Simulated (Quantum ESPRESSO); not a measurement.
# Bands of PbI₂ along high-symmetry lines

PbI₂ in the trigonal space group P3̄m1, a = 4.555 Å and c = 6.977 Å. These bands were calculated in Quantum ESPRESSO with the PBE functional and spin–orbit coupling (a plane-wave cutoff of 1034 eV). Dots are the computed points. Zero is the top of the valence band.

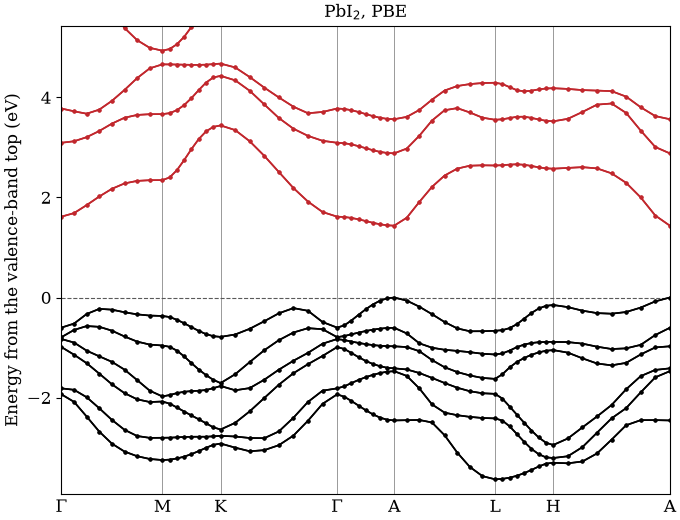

Both band edges lie at A on this path. The gap is 1.44 eV and direct on this path, to within 0.01 eV. The top valence bands (6 of them) reach down to −3.6 eV. PBE as a rule gives too small a gap, so the measured one is probably larger.

```
point  highest filled (eV)  lowest empty (eV)  difference (eV)
    Γ                −0.60               1.62             2.22
    M                −0.37               2.35             2.71
    K                −0.79               3.44             4.23
    A                 0.00               1.44             1.44
    L                −0.66               2.64             3.30
    H                −0.15               2.57             2.72
```

Wall times in the study that this comes from, which may hold more runs than are used here (Quantum ESPRESSO's pw.x, PBE, spin-orbit, PbI2, 3 atoms, cutoff 76 Ry), all on 4 MPI ranks of Arm Neoverse V2, shared host:

| run | k-mesh | wall time |
| --- | --- | --- |
| SCF | 6×6×4 | 2.1 min |
| bands at fixed density | – | 1.9 min |

Each time is that of one step. Some steps read the files of earlier runs, which need not all be listed here.

[This study's Quantum ESPRESSO runs used version 7.5.]
